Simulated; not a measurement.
# Density of states of YZn

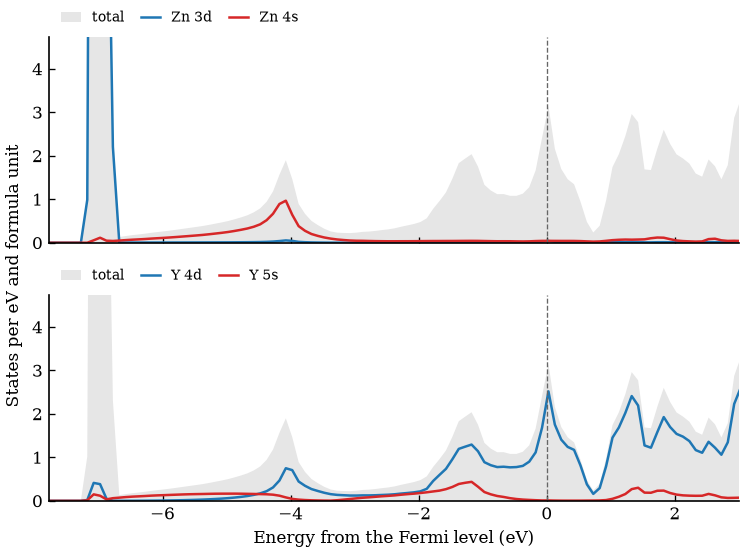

YZn, cubic, space group Pm3̄m (No. 221); a = 3.560 Å. Computed with LDA (a plane-wave cutoff of 420 eV and 12 × 12 × 12 k-points); the density of states was taken on 16 × 16 × 16 k-points. Zero is the Fermi level. The Zn 3d peak near −7.0 eV runs off the scale; it reaches 51. Much of the empty weight without a curve is what the projection leaves unassigned; the run counts them as Y 5p and Zn 4p, though other empty shells have a part in them.

At the Fermi level the density of states is 3.0 states per eV and formula unit, mainly Y 4d (76 %). The Fermi level lies at a peak of the curve, which within 1.5 eV falls to 1.1 below and 0.24 above. From the Fermi level filled states run without a break down to −7.2 eV; the lowest 1 eV of this range is nearly all Zn 3d (98 %).

LDA puts filled localised shells such as Zn 3d too close to the Fermi level.

Run time: 2.8 s on 4 threads of AMD EPYC 7B13 (Zen 3), shared host (SCF, fields at the nuclei and DOS, LDA, YZn, 2 atoms, k-mesh 12×12×12, cutoff 420 eV, dense mesh 16×16×16).
